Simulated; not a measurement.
The structure in question:

```
CELL_PARAMETERS angstrom
-2.32125 0.00000 1.35400
2.32207 0.00000 1.35540
0.00000 8.89160 0.00000
ATOMIC_POSITIONS crystal
Ru 0.00000 0.00000 0.00000
Ru 0.00000 0.00000 0.50000
Ru 0.66693 0.33489 0.75000
Ru 0.66693 0.33489 0.25000
```

**Summarise the structure in words.**

The element is ruthenium. Strictly the space group is Cmcm (No. 63, within 0.01 Å). It is a distorted form of a primitive hexagonal structure, space group P6_3/mmc (No. 194) within 0.25 Å: hexagonal close-packed (Mg type). The cell holds four atoms. Each Ru atom is coordinated by twelve Ru in an anticuboctahedral arrangement at 2.69 to 2.72 Å. The bonds build a three-dimensional framework.

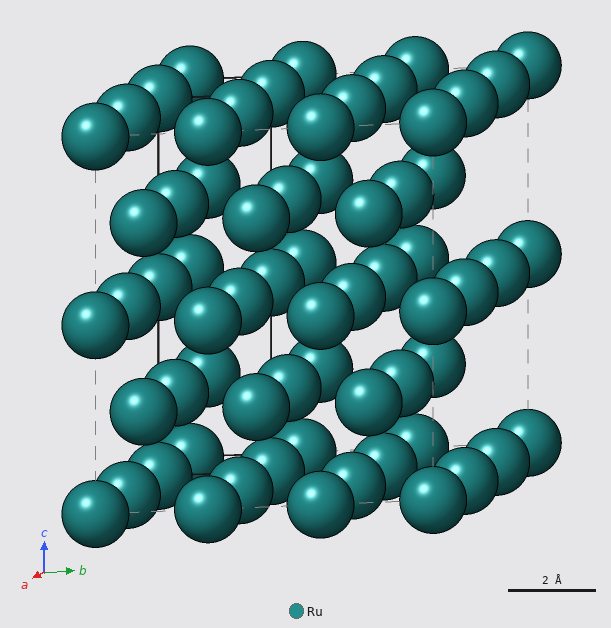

Structure drawing (spheres-only), viewed slightly off an axis. A block of 3×3×1 cells is shown, with one unit cell in solid outline.

The cell started as a structure listed in the Materials Project. The cell was then strained or its atoms displaced on purpose. An electronic-structure calculation with the program was run on it.

At this level of theory the run's own cell isn't at rest (stretched, at -5 GPa), so its distances can differ from those at equilibrium, the more so the softer the solid.

A run of the PBE single point behind this (4 atoms in its input) needed 4.1 s on 8 threads of Intel Xeon Platinum 8488C (Sapphire Rapids), with a peak memory of 0.81 GiB. The command was `dft run input.yaml --threads 8 --pin off --max-ram 28672MiB --backend cpu --events-out ev --progress --plain --runs-dir out`. The host was shared with other jobs. The program was a development build.
